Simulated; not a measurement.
# BeB2: energies, forces and stress near the listed structure

How do energy, forces, pressure and gap of BeB2 change under distortions along a subgroup's directions, distortions that keep the symmetry? Each case is one self-consistent run.

Computed with an electronic-structure code (DFT PBE, scalar-relativistic, plane waves, PAW, unless a step's input says otherwise).

## Step 1: Starting point

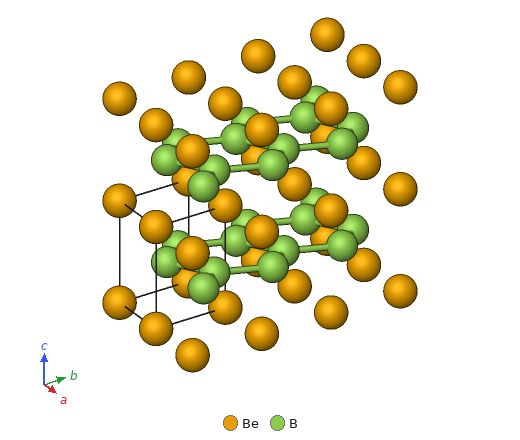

The starting structure, seen slightly off an axis (beryllium amber, boron green). 2×3×2 cells are drawn. Atoms on the faces are drawn again on the opposite ones.

As a file:

```cif
data_structure
_symmetry_space_group_name_H-M 'P 1'
_symmetry_Int_Tables_number 1
_cell_length_a 2.9297
_cell_length_b 2.9297
_cell_length_c 2.8773
_cell_angle_alpha 90.000
_cell_angle_beta 90.000
_cell_angle_gamma 120.000
_cell_volume 21.39
loop_
_atom_site_label
_atom_site_type_symbol
_atom_site_fract_x
_atom_site_fract_y
_atom_site_fract_z
_atom_site_occupancy
Be1 Be 0.00000 0.00000 0.00000 1
B1 B 0.33333 0.66667 0.50000 1
B2 B 0.66667 0.33333 0.50000 1
```

The structure comes from the Materials Project (structure only).

## Step 2: A distortion of lower symmetry

Against the listed cell: strain xx, yy, zz, yz, xz, xy = +6.4, +0.2, +7.2, +6.0, -3.5, +5.3 %; atoms moved by 0.03 Å root mean square, at most 0.04 Å.

File input.yaml:

```yaml
crystal:
  lattice:
    - [3.1165754018, 0.1563575792, -0.1014844771]
    - [-1.4228780652, 2.4644878862, 0.2029734198]
    - [-0.0996708844, 0.1726401, 3.0833234126]
  atoms:
    - { symbol: Be, position: [0.0, 0.0098185615, -0.010184807] }
    - { symbol: B, position: [0.3369740252, 0.6635777368, 0.5050924035] }
    - { symbol: B, position: [0.6630259748, 0.3266037017, 0.5050924035] }
basis:
  ecutwfc: 420
kpoints:
  mp_grid: { grid: [14, 14, 12] }
hamiltonian:
  xc: pbe
scf:
  occupations: { method: gaussian, width: 0.1 }
output:
  forces: true
  stress: true
  eigenvalues: true
```

Command:

```sh
$ dft run input.yaml --threads 1 --pin off --max-ram 1331MiB --backend cpu --events-out ev --progress --plain --runs-dir out
```

The log of the run:

```text
Warning: the atoms were moved onto the symmetric positions of the space group found under crystal.symmetry.tolerance 1.0e-5 (fractional; no operation is sought that the atoms, as they stand in a round, miss by more than twice it, and no atom is moved by as much as it), and the run uses the moved positions. Before a round's move an operation carried an atom to 2.82e-8 Å from where it should land, the largest such distance. Atom 1 (counting from 0) moved farthest, by 1.41e-8 Å; the longest move in fractions of the cell, of whichever atom, is 4.9e-4 of the tolerance, in 1 round. To run the atoms as typed, lower crystal.symmetry.tolerance until the operations that they miss are no longer found, or set crystal.symmetry.detect: false (a key that needs symmetry detection or time reversal refuses this as the deck is read). The positions used, in the order of the run's atom list: position: [0.0, 0.0098185615, -0.010184807]; position: [0.3369740252, 0.66357773185, 0.5050924035]; position: [0.6630259748, 0.32660370665, 0.5050924035]; The lattice was moved too: crystal.lattice misses the space group found at crystal.symmetry.tolerance 1.0e-5 in a digit that the deck types, which is why this is a warning: making the lattice exact moves one of its numbers by a whole unit of that number's last typed decimal, or more. The operation that it misses by the most changes a squared length by the fraction 7.14e-6. The run uses the lattice that is a stretch of the typed one, with no rotation, onto the one that keeps every operation to a double's rounding (on a very oblique basis the stretch itself rounds by more); the deck's lattice vector that moved farthest moved by 5.40e-6 Å. To run the lattice as typed, set crystal.symmetry.tolerance under 7.14e-6, the least fraction by which an operation that the lattice misses changes a squared length (the same key also sets how far an atom may lie from its image, so lowering it can lose operations that the atoms keep only within it), or set crystal.symmetry.detect: false, as for the atoms. crystal.lattice made exact, in Å and degrees: [[3.116571386281937, 0.15636026743759718, -0.10148688517604525], [-1.4228743700004132, 2.464490019628935, 0.20297341979788083], [-0.09967293019321918, 0.17263891885826577, 3.0833234126011733]]. Pasted over the deck's crystal.lattice, beside positions in fractional coordinates, it runs the same cell (given as lengths and angles, that cell in the form's own orientation, a rigid turn of the misfit's size from the one run here, for which a checkpoint.post_process_only pass over this run's state can be refused: where this run relaxes nothing, give such a pass this deck's own crystal.lattice, as typed; behind a relaxation, as crystal.lattice, the state's own cell, identity.cell in its checkpoint.json), and a matrix so pasted ends this notice, except on a very skew basis of the lattice, where the rounding of the pasted numbers themselves can read as a misfit: the cell is then moved again, and that move is told again. The lattice as run is in this notice's lattice.as_run_ang field (Run.prep()["deck_notices"] in Python, the deck_notice line of an events file, deck_notices of dft run --dry-run=json, or deck_notices in record.json in the deck's checkpoint.write directory).
Warning: RAYON_NUM_THREADS=1 ignored (pool sized by the plan → 1); use --threads N
Engine: dft, aarch64-unknown-linux-gnu
Pseudopotentials: kind: paw
Pseudopotential: Be, paw, valence charge 2, recommended cutoff 420 eV (normal), Be.paw
Pseudopotential: B, paw, valence charge 3, recommended cutoff 420 eV (normal), B.paw
Functional definition: PBE
  parameter kappa = 0.804
  parameter beta = 0.06672455060314922
  exchange = pbe_x(kappa = kappa, mu = beta*pi^2/3)
  correlation = pbe_c(beta = beta)
Crystal: 3 atoms, lattice volume = 24.256 Å³
Basis set: ecut = 420 eV, 481 PW (Γ), exchange–correlation on 48×40×48 points (8 copies of the dense FFT grid, shifted against one another)
Bands: 8, of which v1, the nominal top of the filled ones, is band 4 counted from 1 (3 counted from 0)
Symmetry: 2 space group operations
Space group: Cm (ITA 8), of the structure as read, at distance tolerance 2.9e-5 Å
k-points: 639 of 2352 (time reversal used)
Non-local potential: Be, projectors of the file, l = 0: 2, l = 1: 2, l = 2: 1
Non-local potential: B, projectors of the file, l = 0: 2, l = 1: 2, l = 2: 1
PAW form: soft (Blöchl's): semilocal exchange-correlation on the pseudo side does not see the compensation charge
PAW one-centre angular grid: Be, 110 points (default); XC on 64 Gauss nodes
PAW one-centre angular grid: B, 110 points (default); XC on 64 Gauss nodes
Initial density: superposition of atomic densities (neutral atoms: chi_scale 0, normalization atom), corrected by the library's trained network
Initial wavefunctions: pseudopotential atomic-orbital guess
Functional: x = pbe(κ = 0.804, μ = 0.2195149727645171), c = pbe(β = 0.06672455060314922)
SCF iter   1: F=—  HF=-403.843044 eV  |F-HF|=—  |Δ(HF+E_count)|=         —  Δρ=3.67e-3  dr2=4.32e-3  ethr=1.77e-3  ⟨swp⟩=5.2  Hψ=38074  notcnv=0
preconditioner: auto → none  [metal: Δε(μ)=0.018 eV  Ē_g=11.337 eV  σ=0.100 eV  W_gap=0.10  n_scr=4 (ndim 8)  ℏωp=21.3 eV  f_vac=0.000  D(μ)=0.55/eV (n_scr^D=0)  sad-step TF]
SCF iter   2: F=—  HF=-403.842176 eV  |F-HF|=—  |Δ(HF+E_count)|=   8.68e-4  Δρ=2.05e-3  dr2=1.40e-3  ethr=5.40e-5  ⟨swp⟩=1.0  Hψ=10224  notcnv=0
SCF iter   3: F=—  HF=-403.841752 eV  |F-HF|=—  |Δ(HF+E_count)|=   4.24e-4  Δρ=3.81e-4  dr2=6.11e-5  ethr=1.75e-5  ⟨swp⟩=2.2  Hψ=7609  notcnv=0
SCF iter   4: F=—  HF=-403.841732 eV  |F-HF|=—  |Δ(HF+E_count)|=   2.02e-5  Δρ=7.71e-5  dr2=7.46e-7  ethr=7.63e-7  ⟨swp⟩=2.6  Hψ=7486  notcnv=0
iter 5 did not close the SCF: its close was put off for the readings that it lacked (scf_convergence_deferred on its scf_iter line)
SCF iter   5: F=-403.841732 eV  HF=-403.841733 eV  |F-HF|=4.40e-8  |Δ(HF+E_count)|=   3.29e-7  Δρ=1.77e-5  dr2=7.92e-8  ethr=9.33e-9  ⟨swp⟩=1.7  Hψ=6418  notcnv=0
SCF iter   6: F=-403.841733 eV  HF=-403.841733 eV  |F-HF|=9.16e-10  |Δ(HF+E_count)|=   1.65e-8  Δρ=2.43e-6  dr2=1.84e-9  ethr=9.90e-10  ⟨swp⟩=2.3  Hψ=18507  notcnv=0
SCF 1 converged in 6 iterations: F = -403.841733 eV  dr2 = 1.84e-9
SCF converged after 6 iterations
Free energy (F): -403.841733 eV
Harris-Foulkes:  -403.841733 eV  (|F-HF|=9.16e-10)
Internal energy: -403.838874 eV  (E = F + TS)
E sigma→0 (E₀):  -403.840303 eV
Entropy (-TS):   -0.002859 eV (-0.953 meV/atom)
Fermi energy:    8.037305 eV
--- Per-component energies (eV) ---
  E_band       = 20.725859
  E_kinetic    = 113.590429
  E_local      = -48.161696  (includes V_loc(G=0)·N_el)
  E_nonlocal   = 26.956662
  E_hartree    = 14.972430
  E_xc         = -82.510949
  E_vxc        = -95.139992  (∫ρ·V_xc dr)
  E_paw        = -216.405892  (= ΣΔE_a)
  E_vpaw       = -6.464653  (= ΣTr[D̂ρ^β])
  E_aug_tail   = -0.000006  (compensation charges beyond the density's cutoff)
  E_ewald      = -212.279851
  E_smearing   = -0.002859  (= −TS)
  E_closure    = -0.000000  (closes the sum)
  Σ components = -403.841733   (vs F -403.841733, Δ=0.00e0)
--- Forces (eV/Å), atoms counted from 1 ---
  atom   1  Be     0.10609451    -0.18376102     0.12258264
  atom   2  B     -0.92287330    -0.41031596    -0.06128266
  atom   3  B      0.81678054     0.59407394    -0.06128278
  max |Σ_I F_I| component: 1.72e-5 eV/Å
--- Stress (GPa, compression-positive) ---
      -27.362779     -19.570742      -0.885058
      -19.570742      -4.764446       1.532969
       -0.885058       1.532969     -12.412936
  P = ⅓ Tr σ = -14.8467 GPa (-148.467 kbar)
--- Band table (eV; the first three rows and the last of 639) ---
  k-point 0: bands = ["-5.4098", "5.5691", "7.6754", "8.5621", "10.6238", "12.3328", "13.2848", "17.7825"]
  k-point 1: bands = ["-5.3313", "5.0111", "7.7119", "8.5778", "10.7244", "12.9102", "13.5183", "17.6828"]
  k-point 2: bands = ["-5.0995", "3.7848", "7.8100", "8.6238", "11.0209", "13.5000", "14.8809", "17.3904"]
  k-point 638: bands = ["0.0475", "0.2337", "2.7187", "5.5258", "6.9433", "13.2822", "17.1503", "18.0528"]
```

Wall time 14 s (1 thread, shared host); peak memory 0.46 GiB.

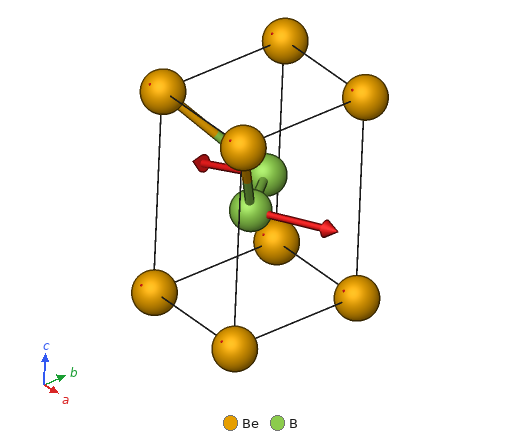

The distorted cell with the forces as red arrows; the longest stands for 1.01 eV/Å.

## Step 3: Strain and moves within the space group

What differs from the listed cell: strain xx, yy, zz, yz, xz, xy = +1.0, +1.0, +7.0, +0.0, +0.0, +0.0 %.

File input.yaml:

```yaml
crystal:
  lattice:
    - [2.959163134, 0.0, 0.0]
    - [-1.479581567, 2.562710448, 0.0]
    - [0.0, 0.0, 3.0789210901]
  atoms:
    - { symbol: Be, position: [0.0, 0.0, 0.0] }
    - { symbol: B, position: [0.33333333, 0.66666667, 0.5] }
    - { symbol: B, position: [0.66666667, 0.33333333, 0.5] }
basis:
  ecutwfc: 420
kpoints:
  mp_grid: { grid: [18, 18, 14] }
hamiltonian:
  xc: pbe
scf:
  occupations: { method: gaussian, width: 0.1 }
output:
  forces: true
  stress: true
  eigenvalues: true
  populations: true
```

Command:

```sh
$ dft run input.yaml --threads 1 --pin off --max-ram 1331MiB --backend cpu --events-out ev --progress --plain --runs-dir out
```

The log of the run:

```text
Warning: RAYON_NUM_THREADS=1 ignored (pool sized by the plan → 1); use --threads N
[... 9 set-up lines as earlier in the session ...]
Crystal: 3 atoms, lattice volume = 23.349 Å³
Basis set: ecut = 420 eV, 455 PW (Γ), exchange–correlation on 40×40×48 points (8 copies of the dense FFT grid, shifted against one another)
Bands: 8, of which v1, the nominal top of the filled ones, is band 4 counted from 1 (3 counted from 0)
Symmetry: 24 space group operations
Space group: P6/mmm (ITA 191), of the structure as read, at distance tolerance 2.9e-5 Å
k-points: 296 of 4536
[... 8 set-up lines as earlier in the session ...]
SCF iter   1: F=—  HF=-404.129631 eV  |F-HF|=—  |Δ(HF+E_count)|=         —  Δρ=2.88e-3  dr2=2.23e-3  ethr=1.77e-3  ⟨swp⟩=5.1  Hψ=17686  notcnv=0
preconditioner: auto → none  [metal: Δε(μ)=0.001 eV  Ē_g=11.693 eV  σ=0.100 eV  W_gap=0.01  n_scr=2 (ndim 8)  ℏωp=21.7 eV  f_vac=0.000  D(μ)=0.52/eV (n_scr^D=0)  sad-step TF]
SCF iter   2: F=—  HF=-404.129281 eV  |F-HF|=—  |Δ(HF+E_count)|=   3.49e-4  Δρ=1.78e-3  dr2=9.00e-4  ethr=2.79e-5  ⟨swp⟩=1.0  Hψ=4737  notcnv=0
SCF iter   3: F=—  HF=-404.129074 eV  |F-HF|=—  |Δ(HF+E_count)|=   2.08e-4  Δρ=4.07e-4  dr2=6.85e-5  ethr=1.12e-5  ⟨swp⟩=2.2  Hψ=3518  notcnv=0
SCF iter   4: F=—  HF=-404.129032 eV  |F-HF|=—  |Δ(HF+E_count)|=   4.11e-5  Δρ=9.95e-5  dr2=1.29e-6  ethr=8.56e-7  ⟨swp⟩=2.3  Hψ=3369  notcnv=0
SCF iter   5: F=—  HF=-404.129033 eV  |F-HF|=—  |Δ(HF+E_count)|=   5.38e-7  Δρ=3.71e-5  dr2=5.63e-7  ethr=1.61e-8  ⟨swp⟩=2.1  Hψ=3339  notcnv=0
SCF iter   6: F=-404.129033 eV  HF=-404.129033 eV  |F-HF|=9.99e-9  |Δ(HF+E_count)|=   1.95e-7  Δρ=5.73e-6  dr2=1.33e-8  ethr=1.25e-9  ⟨swp⟩=2.5  Hψ=8589  notcnv=0
SCF 1 converged in 6 iterations: F = -404.129033 eV  dr2 = 1.33e-8
SCF converged after 6 iterations
Free energy (F): -404.129033 eV
Harris-Foulkes:  -404.129033 eV  (|F-HF|=9.99e-9)
Internal energy: -404.126358 eV  (E = F + TS)
E sigma→0 (E₀):  -404.127695 eV
Entropy (-TS):   -0.002674 eV (-0.891 meV/atom)
Fermi energy:    8.447641 eV
--- Per-component energies (eV) ---
  E_band       = 23.124697
  E_kinetic    = 115.605453
  E_local      = -47.696617  (includes V_loc(G=0)·N_el)
  E_nonlocal   = 26.957226
  E_hartree    = 15.435836
  E_xc         = -83.248010
  E_vxc        = -96.105558  (∫ρ·V_xc dr)
  E_paw        = -216.457361  (= ΣΔE_a)
  E_vpaw       = -6.508301  (= ΣTr[D̂ρ^β])
  E_aug_tail   = -0.000006  (compensation charges beyond the density's cutoff)
  E_ewald      = -214.722880
  E_smearing   = -0.002674  (= −TS)
  E_closure    = -0.000000  (closes the sum)
  Σ components = -404.129033   (vs F -404.129033, Δ=0.00e0)
--- Forces (eV/Å), atoms counted from 1 ---
  atom   1  Be    -0.00000000    -0.00000000     0.00000000
  atom   2  B     -0.00000000    -0.00000000     0.00000000
  atom   3  B      0.00000000     0.00000000    -0.00000000
  max |Σ_I F_I| component: 1.36e-31 eV/Å
--- Stress (GPa, compression-positive) ---
       -8.332355       0.000000       0.000000
        0.000000      -8.332355       0.000000
        0.000000       0.000000     -16.653530
  P = ⅓ Tr σ = -11.1061 GPa (-111.061 kbar)
--- Band table (eV; the first three rows and the last of 296) ---
  k-point 0: bands = ["-5.2835", "5.6073", "8.7132", "8.7132", "12.2950", "12.7776", "12.7776", "18.0395"]
  k-point 1: bands = ["-5.2268", "5.1852", "8.7394", "8.7394", "12.8409", "12.8519", "12.8519", "17.9906"]
  k-point 2: bands = ["-5.0587", "4.2028", "8.8133", "8.8133", "13.0736", "13.0736", "14.1811", "17.8629"]
  k-point 295: bands = ["1.9830", "2.2211", "2.2211", "5.2240", "5.2240", "10.1444", "18.0572", "21.6107"]
--- Löwdin populations: 3 sites ---
  site symbol       q [e]
     0     Be      0.3428
     1      B      3.7404
     2      B      3.7404
  spilling = 0.022064 (of n_electrons = 8.000000)
```

Wall time 5.2 s (1 thread of an Arm CPU, shared host); peak memory 0.32 GiB.

Per atom:

```
atom  Löwdin electrons
 Be1              0.34
  B2              3.74
  B3              3.74
```

The Löwdin counts miss 0.18 of the 8 electrons, which the atomic orbitals do not span, so they are no charges.

## Step 4: A distortion that keeps the symmetry

Against the listed cell: strain xx, yy, zz, yz, xz, xy = +3.0, +3.0, -3.0, +0.0, +0.0, +0.0 %.

Changes to input.yaml since step 3:

```diff
@@ -2,5 +2,5 @@
   lattice:
-    - [2.959163134, 0.0, 0.0]
-    - [-1.479581567, 2.562710448, 0.0]
-    - [0.0, 0.0, 3.0789210901]
+    - [3.0186358501, 0.0, 0.0]
+    - [-1.509317925, 2.614215331, 0.0]
+    - [0.0, 0.0, 2.7920507906]
   atoms:
@@ -21,2 +21 @@
   eigenvalues: true
-  populations: true
```

Command:

```sh
$ dft run input.yaml --threads 1 --pin off --max-ram 1331MiB --backend cpu --events-out ev --progress --plain --runs-dir out
```

The log of the run:

```text
Warning: RAYON_NUM_THREADS=1 ignored (pool sized by the plan → 1); use --threads N
[... 9 set-up lines as earlier in the session ...]
Crystal: 3 atoms, lattice volume = 22.033 Å³
Basis set: ecut = 420 eV, 417 PW (Γ), exchange–correlation on 48×48×40 points (8 copies of the dense FFT grid, shifted against one another)
Bands: 8, of which v1, the nominal top of the filled ones, is band 4 counted from 1 (3 counted from 0)
[... 1 set-up line as earlier in the session ...]
Space group: P6/mmm (ITA 191), of the structure as read, at distance tolerance 2.8e-5 Å
k-points: 296 of 4536
[... 8 set-up lines as earlier in the session ...]
SCF iter   1: F=—  HF=-404.136122 eV  |F-HF|=—  |Δ(HF+E_count)|=         —  Δρ=2.55e-3  dr2=1.55e-3  ethr=1.77e-3  ⟨swp⟩=5.1  Hψ=17235  notcnv=0
preconditioner: auto → none  [metal: Δε(μ)=0.016 eV  Ē_g=12.025 eV  σ=0.100 eV  W_gap=0.09  n_scr=2 (ndim 8)  ℏωp=22.4 eV  f_vac=0.000  D(μ)=0.33/eV (n_scr^D=0)  sad-step TF]
SCF iter   2: F=—  HF=-404.135832 eV  |F-HF|=—  |Δ(HF+E_count)|=   2.90e-4  Δρ=1.44e-3  dr2=5.22e-4  ethr=1.94e-5  ⟨swp⟩=1.0  Hψ=4764  notcnv=0
SCF iter   3: F=—  HF=-404.135697 eV  |F-HF|=—  |Δ(HF+E_count)|=   1.35e-4  Δρ=2.35e-4  dr2=1.86e-5  ethr=6.52e-6  ⟨swp⟩=2.1  Hψ=3464  notcnv=0
SCF iter   4: F=—  HF=-404.135674 eV  |F-HF|=—  |Δ(HF+E_count)|=   2.29e-5  Δρ=4.51e-5  dr2=2.93e-7  ethr=2.32e-7  ⟨swp⟩=2.2  Hψ=3436  notcnv=0
iter 5 did not close the SCF: its close was put off for the readings that it lacked (scf_convergence_deferred on its scf_iter line)
SCF iter   5: F=-404.135674 eV  HF=-404.135674 eV  |F-HF|=4.58e-8  |Δ(HF+E_count)|=   8.87e-8  Δρ=1.33e-5  dr2=6.18e-8  ethr=3.67e-9  ⟨swp⟩=2.4  Hψ=3350  notcnv=0
SCF iter   6: F=-404.135674 eV  HF=-404.135674 eV  |F-HF|=4.75e-10  |Δ(HF+E_count)|=   2.43e-8  Δρ=1.39e-6  dr2=6.58e-10  ethr=7.73e-10  ⟨swp⟩=2.5  Hψ=8728  notcnv=0
SCF 1 converged in 6 iterations: F = -404.135674 eV  dr2 = 6.58e-10
SCF converged after 6 iterations
Free energy (F): -404.135674 eV
Harris-Foulkes:  -404.135674 eV  (|F-HF|=4.75e-10)
Internal energy: -404.133975 eV  (E = F + TS)
E sigma→0 (E₀):  -404.134825 eV
Entropy (-TS):   -0.001699 eV (-0.566 meV/atom)
Fermi energy:    9.465592 eV
--- Per-component energies (eV) ---
  E_band       = 27.418403
  E_kinetic    = 116.843752
  E_local      = -35.647122  (includes V_loc(G=0)·N_el)
  E_nonlocal   = 26.637250
  E_hartree    = 11.424153
  E_xc         = -83.743248
  E_vxc        = -96.773021  (∫ρ·V_xc dr)
  E_paw        = -216.451816  (= ΣΔE_a)
  E_vpaw       = -6.490913  (= ΣTr[D̂ρ^β])
  E_aug_tail   = -0.000006  (compensation charges beyond the density's cutoff)
  E_ewald      = -223.196938
  E_smearing   = -0.001699  (= −TS)
  E_closure    = -0.000000  (closes the sum)
  Σ components = -404.135674   (vs F -404.135674, Δ=0.00e0)
--- Forces (eV/Å), atoms counted from 1 ---
  atom   1  Be     0.00000000     0.00000000     0.00000000
  atom   2  B     -0.00000000     0.00000000     0.00000000
  atom   3  B      0.00000000     0.00000000     0.00000000
  max |Σ_I F_I| component: 9.25e-18 eV/Å
--- Stress (GPa, compression-positive) ---
      -19.189804       0.000000       0.000000
        0.000000     -19.189804       0.000000
        0.000000       0.000000       6.356105
  P = ⅓ Tr σ = -10.6745 GPa (-106.745 kbar)
--- Band table (eV; the first three rows and the last of 296) ---
  k-point 0: bands = ["-5.0135", "8.0511", "8.7845", "8.7845", "12.1493", "12.1493", "15.9179", "17.1993"]
  k-point 1: bands = ["-4.9406", "7.4991", "8.8291", "8.8291", "12.2405", "12.2405", "16.6236", "17.1745"]
  k-point 2: bands = ["-4.7232", "6.2353", "8.9570", "8.9570", "12.5134", "12.5134", "17.1058", "18.2973"]
  k-point 295: bands = ["2.5578", "3.1065", "3.1065", "5.4925", "5.4925", "11.0726", "18.4863", "22.3025"]
```

It took 3.8 s on 1 thread of an Arm CPU, shared host; peak memory 0.32 GiB.

## Step 5: Summary of results

| step | case | energy (meV/atom) | pressure (GPa) | largest force (eV/Å) | gap on the mesh (eV) |
| --- | --- | --- | --- | --- | --- |
| 2 | a distortion of lower symmetry | +0.0 | -14.8 | 1.01 | 0.00 |
| 3 | strain and moves within the space group | -95.8* | -11.1 | 0.00 | 0.00 |
| 4 | a distortion that keeps the symmetry | -98.2* | -10.7 | 0.00 | 0.00 |

Energies are counted from step 2, with the smearing taken to zero; a star marks another k mesh, which blurs the difference by a few meV. A gap of 0.00 means a metal on the mesh.

Among the distorted cells of the listed formula and level the largest force, 1.01 eV/Å, acts on B2 in step 2. The distorted cells of the listed formula and level are metallic on the mesh.
